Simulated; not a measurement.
# Foreign atoms in MgO: formation energies and levels

Foreign atoms in MgO (Fm3̄m): Cs on a Mg site (Cs_Mg); Co on a Mg site (Co_Mg); Fe on a Mg site (Fe_Mg); Tl on a Mg site (Tl_Mg); B on a Mg site (B_Mg); Ru on a Mg site (Ru_Mg). All were run with r²SCAN. Each line is the lowest formation energy of one defect, its slope the charge, its dots the transition levels. Chemical potentials are those of the pure elements.

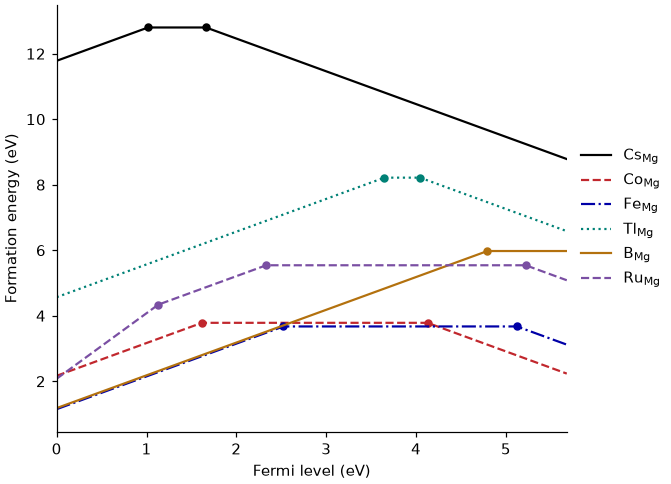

B_Mg is a donor with its level in the gap, 0.88 eV below the conduction edge. Cs_Mg, Co_Mg, Fe_Mg, Tl_Mg and Ru_Mg can act either way, depending on the Fermi level.

```
defect  charge states  transition levels above the valence edge (eV)
 Cs_Mg       +1 to −1                  +1/0 at 1.02 and 0/−1 at 1.66
 Co_Mg       +1 to −1                  +1/0 at 1.62 and 0/−1 at 4.13
 Fe_Mg       +2 to −1                  +1/0 at 2.52 and 0/−1 at 5.12
 Tl_Mg       +1 to −1                  +1/0 at 3.65 and 0/−1 at 4.04
  B_Mg       +1 to −1                                   +1/0 at 4.79
 Ru_Mg       +2 to −1   +2/+1 at 1.13, +1/0 at 2.33 and 0/−1 at 5.22
```

Charged states carry finite-size corrections of up to 1.77 eV. The gap is 5.68 eV in r²SCAN, as a rule still less than the measured one. Compounds of the foreign elements can set lower chemical potentials, which raises each defect's energy by an amount of its own and leaves its levels alone; so compare slopes and levels rather than heights.

Unless a measurement is named, the values are calculated.

Measured cost of this study's runs, whether or not they are used above, on shared hosts:

| run | level | formula | atoms | charge | k-mesh | cutoff | hardware | runs | wall time |
| --- | --- | --- | --- | --- | --- | --- | --- | --- | --- |
| relaxation of atoms | r2SCAN | CsMg26O27; Mg26RuO27 | 54 | -1 to +2 | 1×1×1 | 500 eV | 4 threads of Arm Neoverse V2 | 4 | 62 s to 5.6 min each |
| relaxation of atoms | r2SCAN, spin-polarised | CsMg26O27; Mg26RuO27 | 54 | -1 to +2 | 1×1×1 | 500 eV | 4 threads of Arm Neoverse V2 | 11 | 1.7 to 6.7 min each |
| SCF and bands | r2SCAN | MgO | 2 | 0 | 3×3×3 to 6×6×6 | 500 eV | 4 threads of Arm Neoverse V2 | 4 | 0.74 to 0.88 s each |
| SCF, from a saved state | r2SCAN | CsMg26O27; Mg26RuO27 | 54 | -1 to +2 | 2×2×2 | 500 eV | 4 threads of Arm Neoverse V2 | 12 | 51 to 79 s each |
| SCF, from a saved state | r2SCAN, spin-polarised | CsMg26O27 | 54 | 0 | 2×2×2 | 500 eV | 4 threads of Arm Neoverse V2 | 3 | 2.5 to 3.3 min each |
| SCF and fields at the nuclei, from a saved state | r2SCAN, spin-polarised | CsMg26O27; Mg26RuO27 | 54 | -1 to +2 | 2×2×2 | 500 eV | 4 threads of Arm Neoverse V2 | 11 | 1.9 to 3.2 min each |
| place-levels (post-processing) | r2SCAN | CsMg26O27; Mg26RuO27 | 54 | 0 | – | – | 4 threads of Arm Neoverse V2 | 2 | 0.36 to 1 s each |
| relaxation of atoms | r2SCAN | Mg26CoO27 | 54 | -1 to +1 | 1×1×1 | 500 eV | 8 threads of Intel Xeon Platinum 8175M at 2.50GHz (Skylake/Cascade Lake) | 2 | 44 s to 1.8 min each |
| relaxation of atoms | r2SCAN, spin-polarised | Mg26CoO27 | 54 | -1 to +1 | 1×1×1 | 500 eV | 8 threads of Intel Xeon Platinum 8175M at 2.50GHz (Skylake/Cascade Lake) | 5 | 82 s to 9.3 min each |
| SCF and bands | r2SCAN | MgO | 2 | 0 | 3×3×3 to 6×6×6 | 500 eV | 8 threads of Intel Xeon Platinum 8175M at 2.50GHz (Skylake/Cascade Lake) | 2 | 1.1 to 1.3 s each |
| SCF, from a saved state | r2SCAN | Mg26CoO27 | 54 | -1 to +1 | 2×2×2 | 500 eV | 8 threads of Intel Xeon Platinum 8175M at 2.50GHz (Skylake/Cascade Lake) | 2 | 36 to 40 s each |
| SCF, from a saved state | r2SCAN, spin-polarised | Mg26CoO27 | 54 | 0 | 2×2×2 | 500 eV | 8 threads of Intel Xeon Platinum 8175M at 2.50GHz (Skylake/Cascade Lake) | 5 | 5.6 to 18 min each |
| SCF and fields at the nuclei, from a saved state | r2SCAN, spin-polarised | Mg26CoO27 | 54 | -1 to +1 | 2×2×2 | 500 eV | 8 threads of Intel Xeon Platinum 8175M at 2.50GHz (Skylake/Cascade Lake) | 5 | 92 s to 2.1 min each |
| place-levels (post-processing) | r2SCAN | Mg26CoO27 | 54 | 0 | – | – | 8 threads of Intel Xeon Platinum 8175M at 2.50GHz (Skylake/Cascade Lake) | 1 | 1.2 s |
| relaxation of atoms | r2SCAN, spin-polarised | Mg26FeO27 | 54 | -1 to +2 | 1×1×1 | 500 eV | 8 threads of Arm Neoverse N1 | 9 | 1.7 to 11 min each |
| relaxation of atoms | r2SCAN | Mg26FeO27 | 54 | 0 to +2 | 1×1×1 | 500 eV | 8 threads of Arm Neoverse N1 | 2 | 52 s to 3 min each |
| SCF and bands | r2SCAN | MgO | 2 | 0 | 3×3×3 to 6×6×6 | 500 eV | 8 threads of Arm Neoverse N1 | 2 | 1.1 to 1.2 s each |
| SCF and fields at the nuclei, from a saved state | r2SCAN, spin-polarised | Mg26FeO27 | 54 | -1 to +2 | 2×2×2 | 500 eV | 8 threads of Arm Neoverse N1 | 9 | 2.1 to 4.3 min each |
| SCF, from a saved state | r2SCAN | Mg26FeO27 | 54 | 0 to +2 | 2×2×2 | 500 eV | 8 threads of Arm Neoverse N1 | 10 | 55 to 66 s each |
| place-levels (post-processing) | r2SCAN | Mg26FeO27 | 54 | 0 | – | – | 8 threads of Arm Neoverse N1 | 1 | 1.9 s |
| relaxation of atoms | r2SCAN | Mg26TlO27; Mg26BO27 | 54 | -1 to +1 | 1×1×1 | 500 eV | 4 threads of Arm Neoverse V1 | 4 | 66 s to 2.3 min each |
| relaxation of atoms | r2SCAN, spin-polarised | Mg26TlO27; Mg26BO27 | 54 | 0 to +1 | 1×1×1 | 500 eV | 4 threads of Arm Neoverse V1 | 3 | 2.7 to 5.8 min each |
| SCF and bands | r2SCAN | MgO | 2 | 0 | 3×3×3 to 6×6×6 | 500 eV | 4 threads of Arm Neoverse V1 | 4 | 0.91 to 1.1 s each |
| SCF, from a saved state | r2SCAN | Mg26TlO27; Mg26BO27 | 54 | -1 to +1 | 2×2×2 | 500 eV | 4 threads of Arm Neoverse V1 | 4 | 61 to 68 s each |
| SCF, from a saved state | r2SCAN, spin-polarised | Mg26TlO27; Mg26BO27 | 54 | 0 | 2×2×2 | 500 eV | 4 threads of Arm Neoverse V1 | 5 | 2.6 to 3.1 min each |
| SCF and fields at the nuclei, from a saved state | r2SCAN, spin-polarised | Mg26TlO27; Mg26BO27 | 54 | 0 to +1 | 2×2×2 | 500 eV | 4 threads of Arm Neoverse V1 | 3 | 2.4 to 3.3 min each |
| place-levels (post-processing) | r2SCAN | Mg26TlO27; Mg26BO27 | 54 | 0 | – | – | 4 threads of Arm Neoverse V1 | 2 | 0.34 to 0.46 s each |

Each time is that of one step. Some steps read the files of earlier runs, which need not all be listed here.
